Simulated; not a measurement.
## PbS (Galena): G0W0 under other settings

A base run on PbS (Galena), then changed inputs.

Calculated with an electronic-structure code; G0W0 on PBE, plane waves, PAW; PAW set soft_1.

The database entry behind the starting cell differs from later determinations by our own check (about 0.1 % short), so it need not match the best structure at ambient conditions.

### Step 1. The structure

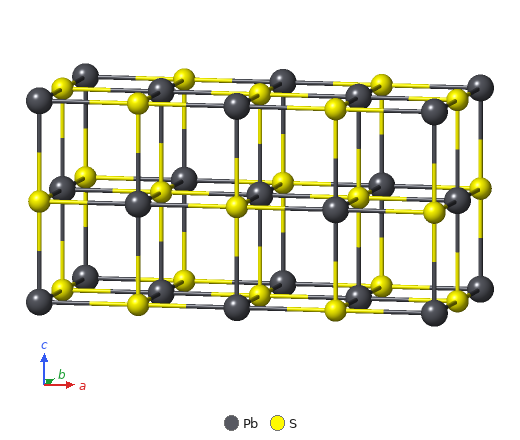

Start, viewed slightly off an axis; lead dark grey, sulfur yellow. 2×1×1 cells are drawn. This picture shows the conventional cell, with its axes. Some periodic images of atoms are drawn too.

As a file:

```cif
data_structure
_symmetry_space_group_name_H-M 'Fm-3m'
_symmetry_Int_Tables_number 225
_cell_length_a 5.9315
_cell_length_b 5.9315
_cell_length_c 5.9315
_cell_angle_alpha 90.000
_cell_angle_beta 90.000
_cell_angle_gamma 90.000
_cell_volume 208.69
loop_
_atom_site_label
_atom_site_type_symbol
_atom_site_symmetry_multiplicity
_atom_site_Wyckoff_symbol
_atom_site_fract_x
_atom_site_fract_y
_atom_site_fract_z
_atom_site_occupancy
Pb1 Pb 4 a 0.00000 0.00000 0.00000 1
S1 S 4 b 0.50000 0.00000 0.00000 1
```

The cell and positions come from the Crystallography Open Database and are kept as given unless a step says otherwise. Spin-orbit coupling is left out unless a step names it.

### Step 2. The base run: 4×4×4 mesh, 55 empty bands, screening to 60 eV, PAW set soft_1 files

Now the one-shot GW correction: screening in the RPA, then the self-energy of the levels asked for. This step takes PAW set soft_1 files.

Contents of input.yaml:

```yaml
crystal:
  lattice:
    - [0.0, 2.96575, 2.96575]
    - [2.96575, 0.0, 2.96575]
    - [2.96575, 2.96575, 0.0]
  atoms:
    - { symbol: Pb, position: [0.0, 0.0, 0.0] }
    - { symbol: S, position: [0.5, 0.5, 0.5] }
kpoints:
  mp_grid: { grid: [4, 4, 4] }
hamiltonian:
  xc: pbe
  pseudopotentials: { kind: paw, paw: { folder: soft_1 } }
scf:
  occupations: { method: fixed }
gw:
  n_empty_bands: 55
  ecut_chi: 60
  qp_bands: [v2, c2]
  qp_kpoints: band_edges
  screening: { model: contour_deformation }
```

Command:

```bash
$ dft run input.yaml --threads 24 --pin off --max-ram 82944MiB --backend cuda --events-out ev --progress --plain --runs-dir out --devices 1 --max-vram 78GiB
```

Numbers of over 12 decimals in the logs are rounded to 6 here.

What it wrote:

```text
GPUs: using 1 of 1 available (devices: 1).
Engine: dft, aarch64-unknown-linux-gnu
Pseudopotentials: kind: paw
Pseudopotential: Pb, paw, valence charge 14, recommended cutoff 420 eV (normal), soft_1/Pb.paw
Pseudopotential: S, paw, valence charge 6, recommended cutoff 420 eV (normal), soft_1/S.paw
Functional definition: PBE
  parameter kappa = 0.804
  parameter beta = 0.066725
  exchange = pbe_x(kappa = kappa, mu = beta*pi^2/3)
  correlation = pbe_c(beta = beta)
device memory: the entry about to start is reckoned to put 2.0 GiB on a device that reports 166.0 GiB free (of which the cap on the GPU budget leaves the run 78.0 GiB)
GPU FFT provider: cuFFT
GPU libraries: cuBLAS 13.8.1, cuFFT 12.4.0, cuSOLVER 12.3.2
GPU matrix products: emulated (plane waves: as basis.precision tells), large ones in fixed point in workspaces of 1.00 GiB
Crystal: 2 atoms, lattice volume = 52.172 Å³
Basis set: ecut = 420 eV, 965 PW (Γ)
Bands: 14, of which v1, the nominal top of the filled ones, is band 10 counted from 1 (9 counted from 0)
Symmetry: 48 space group operations
Space group: Fm-3m (ITA 225), of the structure as read, at distance tolerance 3.7e-5 Å
k-points: 8 of 64
Non-local potential: Pb, projectors of the file, l = 0: 2, l = 1: 2, l = 2: 2, l = 3: 1
Non-local potential: S, projectors of the file, l = 0: 2, l = 1: 2, l = 2: 1
PAW form: soft (Blöchl's): semilocal exchange-correlation on the pseudo side does not see the compensation charge
PAW one-centre angular grid: Pb, 590 points (default); XC on 64 Gauss nodes
PAW one-centre angular grid: S, 110 points (default); XC on 64 Gauss nodes
Initial density: superposition of atomic densities (chi_scale 0.1, normalization cell, long waves kept (reshape's long-wave potential 0.00 eV rms))
Initial wavefunctions: pseudopotential atomic-orbital guess
GPU buffer pool allocated for 27000 grid points (all kernels)
GPU transforms: local potential and band sums: pruned to the plane-wave sphere, on 30×30×30
Functional: x = pbe(κ = 0.804, μ = 0.219515), c = pbe(β = 0.066725)
SCF iter   1: F=—  HF=-12812.251692 eV  |F-HF|=—  |Δ(HF+E_count)|=         —  Δρ=3.12e-2  dr2=1.12e0  ethr=3.10e-3  ⟨swp⟩=4.8  Hψ=569  notcnv=0  defer=11
preconditioner: auto → none  [insulator: Δε(μ)=0.743 eV  Ē_g=15.336 eV  n_scr=14 (ndim 8)  ℏωp=23.0 eV  f_vac=0.000  ε∞_Penn≈3.2]
SCF iter   2: F=—  HF=-12812.006050 eV  |F-HF|=—  |Δ(HF+E_count)|=   2.46e-1  Δρ=1.68e-2  dr2=1.85e-1  ethr=3.10e-3  ⟨swp⟩=2.9  Hψ=256  notcnv=0  defer=10
SCF iter   3: F=—  HF=-12811.960088 eV  |F-HF|=—  |Δ(HF+E_count)|=   4.60e-2  Δρ=6.12e-3  dr2=1.56e-2  ethr=9.26e-4  ⟨swp⟩=2.9  Hψ=208  notcnv=0  defer=14
SCF iter   4: F=—  HF=-12811.962975 eV  |F-HF|=—  |Δ(HF+E_count)|=   2.89e-3  Δρ=6.65e-4  dr2=2.63e-4  ethr=7.81e-5  ⟨swp⟩=2.4  Hψ=170  notcnv=0  defer=12
[...]
E_nonlocal   = 339.469525
  E_hartree    = 447.360282
  E_xc         = -295.800449
  E_vxc        = -221.776413  (∫ρ·V_xc dr)
  E_paw        = -10998.667963  (= ΣΔE_a)
  E_vpaw       = -274.267694  (= ΣTr[D̂ρ^β])
  E_aug_tail   = -0.000006  (compensation charges beyond the density's cutoff)
  E_ewald      = -1513.356403
  E_smearing   = -0.000000  (= −TS)
  E_closure    = -0.000000  (closes the sum)
  Σ components = -12811.962961   (vs F -12811.962961, Δ=0.00e0)
--- Band table (eV; the first three rows and the last of 8) ---
  k-point 0: bands = [... 6 lower, 2.5299, 6.3922, 6.3922, 6.3922, 13.7847, 13.7847, 13.7847, 15.2684]
  k-point 1: bands = [... 6 lower, 1.1047, 6.5523, 6.5523, 7.3951, 10.9217, 11.7841, 11.7841, 15.4183]
  k-point 2: bands = [... 6 lower, -0.2826, 6.7827, 6.7827, 8.5652, 8.9303, 10.5290, 10.5290, 17.2231]
  k-point 7: bands = [... 6 lower, 0.6199, 4.1387, 4.1387, 7.5375, 10.7584, 13.2268, 13.2268, 16.7175]
--- G₀W₀: contour deformation, 7 samples at zero and on the imaginary axis and 1 off it, 64 q-points, 55 empty bands' worth ---
  eigenvalues of the whole cell's RPA ε∞ on this k-mesh (on a slab, of 1 + 4πα/V) = 70.3414, 70.3414, 70.3414; static W/v taken at q = 0 is 0.014216
  bands read: the sum over 65 bands ends inside a degenerate multiplet in 3 slots, whose members it reads at an even weight; the widest, k=0: bands 65 to 67 (counted from 1) at 1/3 each
  gw.qp_kpoints: band_edges: 3 of 8 stored k-points solved, in 1 pass; an edge of the gap read off the rows below is read off those points alone
    valence top: of the k-points left out ik 1 came nearest to being solved in a further pass, in band 10 (counted from 1, as in the quasiparticle table): it holds the edge there only if its correction is more favourable than any solved in that band by at least 1.170 eV; those differ by 0.114 eV
    conduction bottom: of the k-points left out ik 1 came nearest to being solved in a further pass, in band 11 (counted from 1, as in the quasiparticle table): it holds the edge there only if its correction is more favourable than any solved in that band by at least 1.991 eV; those differ by 0.183 eV
    ik  band        ε_KS         Σx   Σc(E_QP)       V_xc       Z   E_QP_lin       E_QP  E_QP is
     2     9      6.7827   -17.9493     2.7736   -15.1212  0.6861     6.7280     6.7282  root
     2    10      8.5652   -17.7226     1.3837   -16.4890  0.7192     8.7137     8.7154  root
     2    11      8.9303    -7.8194    -3.2938   -11.2162  0.7439     9.0342     9.0333  root
     2    12     10.5290    -8.2262    -3.5166   -12.0130  0.7360    10.8091    10.7993  root
     5     9      6.6617   -17.6464     2.7403   -14.8404  0.6856     6.5956     6.5960  root
     5    10      7.7615   -16.7846     1.5891   -15.2425  0.7121     7.8082     7.8085  root
     5    11     10.0004    -9.1412    -3.3028   -12.6736  0.7296    10.2301    10.2300  root
     5    12     11.0030    -8.8117    -3.5805   -12.7183  0.7285    11.3469    11.3290  root
     7     9      4.1387   -16.1797     3.6336   -12.3833  0.6357     3.9731     3.9760  root
     7    10      7.5375   -17.8920     2.1572   -15.7713  0.7029     7.5739     7.5741  root
     7    11     10.7584    -8.5506    -3.6527   -12.4890  0.7291    11.0560    11.0439  root
     7    12     13.2268    -8.2359    -4.4551   -12.9973  0.6947    13.5468    13.5331  root
[key lines of the parts left out:]
SCF converged after 7 iterations
Free energy (F): -12811.962961 eV
Fermi energy:    8.565214 eV
```

It took 2.6 s on 1 × NVIDIA GB200 (shared by 2 runs) with 24 threads of Arm Neoverse V2, shared host; peak memory 1.1 GiB.

In the SCF lines HF is the Harris–Foulkes energy and dr2 the Hartree energy of the density residual, in eV; the loop may stop once dr2 is under the threshold and the program's other checks hold. Hψ counts applications of the Hamiltonian.

Numbers from this step:

| Quantity | Value |
| --- | --- |
| bands summed | 65 |
| RPA ε∞ on this mesh (eigenvalues) | 70.34, 70.34, 70.34 |
| plane waves in the screening matrix | 59 |
| q-points in the mesh | 64 |
| G0W0 gap on the mesh | 0.3179 eV |
| k of the valence top | 0, 0, -0.5 |
| k of the conduction bottom | 0, 0, -0.5 |
| starting gap on the mesh | 0.3651 eV |
| Z at the valence top | 0.7192 |
| Z at the conduction bottom | 0.7439 |
| least direct G0W0 gap on the computed points | 0.3179 eV |

The gap on the mesh goes from 0.37 eV to 0.32 eV, a correction of −0.05 eV. Between the two edge states, bare exchange in place of the xc potential would open the gap by 4.63 eV, and correlation takes back 4.68 eV.

### Step 3. Variant: static remainder

This step: G0W0 on PBE, plane waves, norm-conserving pseudopotentials.

input.yaml, the sections that differ from step 2:

```yaml
hamiltonian:
  xc: pbe
  pseudopotentials: { kind: nc }
gw:
  n_empty_bands: 55
  ecut_chi: 100
  qp_bands: [v2, c2]
  qp_kpoints: band_edges
  screening: { model: contour_deformation }
  static_remainder: true
# crystal, kpoints, scf: as in step 2
```

What it wrote:

```text
Warning: gw takes pair_densities: pseudo, which can misplace gaps by tens of per cent, since gw.static_remainder lacks the terms of the atoms
GPUs: using 1 of 1 available (devices: 1).
[...]
GPU FFT provider: cuFFT
GPU libraries: cuBLAS 13.8.1, cuFFT 12.4.0, cuSOLVER 12.3.2
[...]
Crystal: 2 atoms, lattice volume = 52.172 Å³
Basis set: ecut = 850 eV, 2891 PW (Γ)
Bands: 14, of which v1, the nominal top of the filled ones, is band 10 counted from 1 (9 counted from 0)
Symmetry: 48 space group operations
[...]
k-points: 8 of 64
[...]
GPU buffer pool allocated for 64000 grid points (all kernels)
[...]
SCF iter   1: F=—  HF=-2202.439077 eV  |F-HF|=—  |Δ(HF+E_count)|=         —  Δρ=3.10e-2  dr2=1.10e0  ethr=3.10e-3  ⟨swp⟩=5.0  Hψ=558  notcnv=0  defer=11
[...]
SCF iter   8: F=-2202.154433 eV  HF=-2202.154433 eV  |F-HF|=6.07e-10  |Δ(HF+E_count)|=   5.58e-8  Δρ=1.61e-6  dr2=9.74e-10  ethr=5.00e-10  ⟨swp⟩=5.8  Hψ=478  notcnv=0
SCF 1 converged in 8 iterations: F = -2202.154433 eV  dr2 = 9.74e-10
[...]
NSCF: frozen V_eff on 8 k-points
[...]
G₀W₀ screening: q 1/8
[... further progress lines ...]
[...]
SCF converged after 8 iterations
Free energy (F): -2202.154433 eV
[...]
Internal energy: -2202.154433 eV  (E = F + TS)
E sigma→0 (E₀):  -2202.154433 eV
Fermi energy:    8.713737 eV
[...]
--- Band table (eV; the first three rows and the last of 8) ---
  k-point 0: bands = [... 6 lower, 2.6735, 6.5428, 6.5428, 6.5428, 13.9185, 13.9185, 13.9185, 15.4262]
  k-point 1: bands = [... 6 lower, 1.2509, 6.7038, 6.7038, 7.5439, 11.0677, 11.9265, 11.9265, 15.5736]
  k-point 2: bands = [... 6 lower, -0.1344, 6.9354, 6.9354, 8.7137, 9.0772, 10.6725, 10.6725, 17.3805]
  k-point 7: bands = [... 6 lower, 0.7659, 4.2890, 4.2890, 7.6882, 10.9008, 13.3744, 13.3744, 16.8609]
[...]
static-remainder magnitude (band-truncation diagnostic): 0.6995 eV
[...]
`?` marks the rows in doubt; gw_qp.tsv's column doubts and the gw_qp event give each row's grounds
[...]
2     9      6.9354   -15.7073     2.4196   -12.8869  0.6810     6.5112     6.5346  root
     2    10      8.7137   -15.1534     1.0323   -13.5882  0.7140     8.1186     8.1809  root ?
     2    11      9.0772    -6.7540    -3.1451    -9.6034  0.7416     8.7871     8.7815  root
     2    12     10.6725    -7.4438    -3.1787   -10.3517  0.7339    10.4069    10.4017  root
     5     9      6.8140   -15.5238     2.4292   -12.6875  0.6804     6.3811     6.4069  root
     5    10      7.9106   -14.5974     1.3418   -12.7542  0.7076     7.3622     7.4093  root ?
     5    11     10.1461    -7.7680    -3.1987   -10.6838  0.7311     9.8668     9.8632  root
     5    12     11.1453    -7.8459    -3.2415   -10.8266  0.7258    10.8896    10.8845  root
     7     9      4.2890   -15.0377     3.6664   -10.9453  0.6298     3.8366     3.8630  root
     7    10      7.6882   -15.5507     1.8108   -13.2795  0.6978     7.1897     7.2277  root
     7    11     10.9008    -7.4796    -3.3161   -10.5243  0.7266    10.6351    10.6294  root
     7    12     13.3744    -6.6419    -4.5761   -11.0282  0.6913    13.1876    13.1846  root
```

The job ended after 2 s (1 × NVIDIA GB200 (shared by 2 runs) with 24 threads; peak memory 1.1 GiB; 3.2 s of CPU time).

Against the base:

| setting | base | variant |
| --- | --- | --- |
| files | PAW set soft_1 | norm-conserving |
| screening cutoff (eV) | 60 | 100 |
| static remainder | - | true |

| quantity | variant | base |
| --- | --- | --- |
| starting gap on the mesh | 0.363 | 0.365 |
| G0W0 gap on the mesh | 0.601 | 0.318 |
| least direct G0W0 gap on the computed points | 0.601 | 0.318 |
| Z at the valence top | 0.714 | 0.719 |
| Z at the conduction bottom | 0.742 | 0.744 |

### Step 4. Variant: norm-conserving files, smooth pair densities

input.yaml, as its differences from that of step 3:

```diff
@@ -16,4 +16,4 @@
 gw:
-  n_empty_bands: 55
-  ecut_chi: 100
+  n_empty_bands: 84
+  ecut_chi: 80
   qp_bands: [v2, c2]
@@ -21,2 +21,2 @@
   screening: { model: contour_deformation }
-  static_remainder: true
+  pair_densities: pseudo
```

What it wrote:

```text
GPUs: using 1 of 1 available (devices: 1).
[...]
GPU FFT provider: cuFFT
GPU libraries: cuBLAS 13.8.1, cuFFT 12.4.0, cuSOLVER 12.3.2
[...]
Crystal: 2 atoms, lattice volume = 52.172 Å³
Basis set: ecut = 850 eV, 2891 PW (Γ)
Bands: 14, of which v1, the nominal top of the filled ones, is band 10 counted from 1 (9 counted from 0)
Symmetry: 48 space group operations
[...]
k-points: 8 of 64
[...]
GPU buffer pool allocated for 64000 grid points (all kernels)
[...]
SCF iter   1: F=—  HF=-2202.439077 eV  |F-HF|=—  |Δ(HF+E_count)|=         —  Δρ=3.10e-2  dr2=1.10e0  ethr=3.10e-3  ⟨swp⟩=5.0  Hψ=558  notcnv=0  defer=11
[...]
SCF iter   8: F=-2202.154433 eV  HF=-2202.154433 eV  |F-HF|=6.07e-10  |Δ(HF+E_count)|=   5.58e-8  Δρ=1.61e-6  dr2=9.74e-10  ethr=5.00e-10  ⟨swp⟩=5.8  Hψ=478  notcnv=0
SCF 1 converged in 8 iterations: F = -2202.154433 eV  dr2 = 9.74e-10
[...]
G₀W₀ screening: q 1/8
[... further progress lines ...]
[...]
SCF converged after 8 iterations
Free energy (F): -2202.154433 eV
[...]
Internal energy: -2202.154433 eV  (E = F + TS)
E sigma→0 (E₀):  -2202.154433 eV
Fermi energy:    8.713737 eV
[...]
--- Band table (eV; the first three rows and the last of 8) ---
  k-point 0: bands = [... 6 lower, 2.6735, 6.5428, 6.5428, 6.5428, 13.9185, 13.9185, 13.9185, 15.4262]
  k-point 1: bands = [... 6 lower, 1.2509, 6.7038, 6.7038, 7.5439, 11.0677, 11.9265, 11.9265, 15.5736]
  k-point 2: bands = [... 6 lower, -0.1344, 6.9354, 6.9354, 8.7137, 9.0772, 10.6725, 10.6725, 17.3805]
  k-point 7: bands = [... 6 lower, 0.7659, 4.2890, 4.2890, 7.6882, 10.9008, 13.3744, 13.3744, 16.8609]
[...]
2     9      6.9354   -15.7073     2.6013   -12.8869  0.6821     6.7108     6.7162  root
     2    10      8.7137   -15.1534     1.2176   -13.5882  0.7150     8.3438     8.3662  root
     2    11      9.0772    -6.7540    -3.0546    -9.6034  0.7418     8.8750     8.8720  root
     2    12     10.6725    -7.4438    -3.0825   -10.3517  0.7338    10.5002    10.4979  root
     5     9      6.8140   -15.5238     2.5988   -12.6875  0.6816     6.5693     6.5764  root
     5    10      7.9106   -14.5974     1.5032   -12.7542  0.7085     7.5497     7.5706  root
     5    11     10.1461    -7.7680    -3.0661   -10.6838  0.7300     9.9968     9.9958  root
     5    12     11.1453    -7.8459    -3.1252   -10.8266  0.7258    11.0025    11.0008  root
     7     9      4.2890   -15.0377     3.7418   -10.9453  0.6310     3.9162     3.9385  root
     7    10      7.6882   -15.5507     1.9962   -13.2795  0.6989     7.4031     7.4131  root
     7    11     10.9008    -7.4796    -3.2100   -10.5243  0.7267    10.7379    10.7355  root
     7    12     13.3744    -6.6419    -4.3796   -11.0282  0.6920    13.3811    13.3811  root
```

Elapsed: 2.2 s, on 1 × NVIDIA GB200 (shared by 2 runs) with 24 threads; peak memory 1.2 GiB.

The G0W0 gap on the mesh is 0.506 eV.

Against the base:

| setting | base | variant |
| --- | --- | --- |
| files | PAW set soft_1 | norm-conserving |
| empty bands | 55 | 84 |
| screening cutoff (eV) | 60 | 80 |
| pair densities | - | pseudo |

| quantity | variant | base |
| --- | --- | --- |
| starting gap on the mesh | 0.363 | 0.365 |
| G0W0 gap on the mesh | 0.506 | 0.318 |
| least direct G0W0 gap on the computed points | 0.506 | 0.318 |
| Z at the valence top | 0.715 | 0.719 |
| Z at the conduction bottom | 0.742 | 0.744 |

### Step 5. Outcome

```
base                                         : 0.32 eV, 2.6 s
static remainder                             : 0.60 eV, 2 s
norm-conserving files, smooth pair densities : 0.51 eV, 2.2 s
```

Static remainder: the gap moves by +0.28 eV (the plane-wave cutoff goes from 420 to 850 eV); such settings are too crude to quote. The variant differs from the base in files, screening cutoff and static remainder together, so the change can't be laid to one of them. This option needs pseudo pair densities, which the log warns can misplace gaps. Norm-conserving files, smooth pair densities: the gap moves by +0.19 eV (the plane-wave cutoff goes from 420 to 850 eV). The variant differs from the base in files, empty bands, screening cutoff and pair densities together, so the change can't be laid to one of them. All runs here use a coarse mesh and modest cutoffs; they test settings and are not final values. The 4×4×4 mesh is coarse for this cell (its supercell is 17 Å along the shortest edge). The RPA ε∞ on it, from the PBE start, is 70.34; such meshes misread the long-range screening, most where the gap is narrow. Where an edge is built on 6p states of lead, bismuth or thallium, scalar-relativistic gaps usually stand too wide, by a few tenths to over one eV. With atoms this heavy and so narrow a gap, spin-orbit coupling can invert the bands. These scalar-relativistic gaps are then model values, not to be set against experiment, and a spin-orbit change taken from DFT can't simply be added. The RPA ε∞ on this mesh reaches over 25; with a narrow direct gap a coarse mesh can overstate it, and the correction is then too small.

[Paths, hosts, dates, memory and timing lines, banners, echoed tables and standing remarks are left out of the program output.]

[Logs are printed without paths, hosts, clocks, repeated set-up lines and the standing remarks that a program may print on its own settings, such as how far it seeks lower states.]

[Runs of the session that timed out or met a known fault of the program may be left out.]

[Cells called generated may have been cut or substituted from an entry of the Crystallography Open Database or the Materials Project.]

[Hosts, paths, dates, database ids (printed as entryN), source tags and the programs' standing remarks are cut or masked in the printed files.]
